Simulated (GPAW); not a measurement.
```
CELL_PARAMETERS angstrom
3.50930 0.00000 0.00000
0.00000 3.50930 0.00000
0.00000 0.00000 3.50930
ATOMIC_POSITIONS crystal
Li 0.00000 0.00000 0.00000
Li 0.50000 0.50000 0.50000
```

Space group Im-3m.

These are results of GPAW, GPAW Kohn-Sham DFT of a periodic cell, PBE, GPAW PAW data sets (gpaw-data 1.2.1), not measurements.

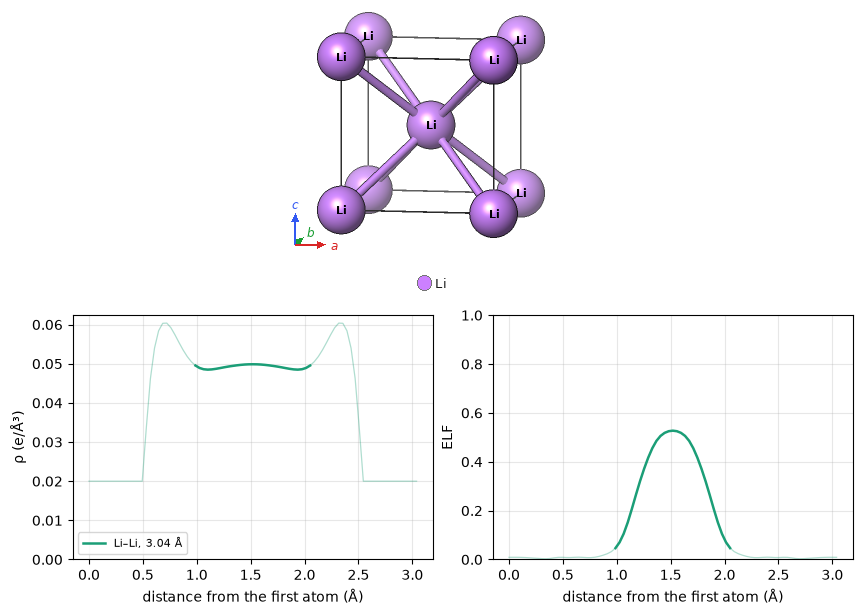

Li. Valence charge density (pseudo) and ELF along straight lines between neighbouring atoms. Thin, pale parts lie inside the atomic spheres. The structure is drawn too.

The density is the valence pseudo-density of a PAW calculation; it isn't the true density close to the nuclei.

What can be read from the curves?

Answer. Li–Li (3.04 Å): ρ at the midpoint is about 0.05 e/Å³; the ELF reaches about 0.55 near the midpoint.

Timing: the PBE single point behind this took 4.5 s of wall time on one thread of Arm Neoverse V1. The host was shared, so the time is rough.
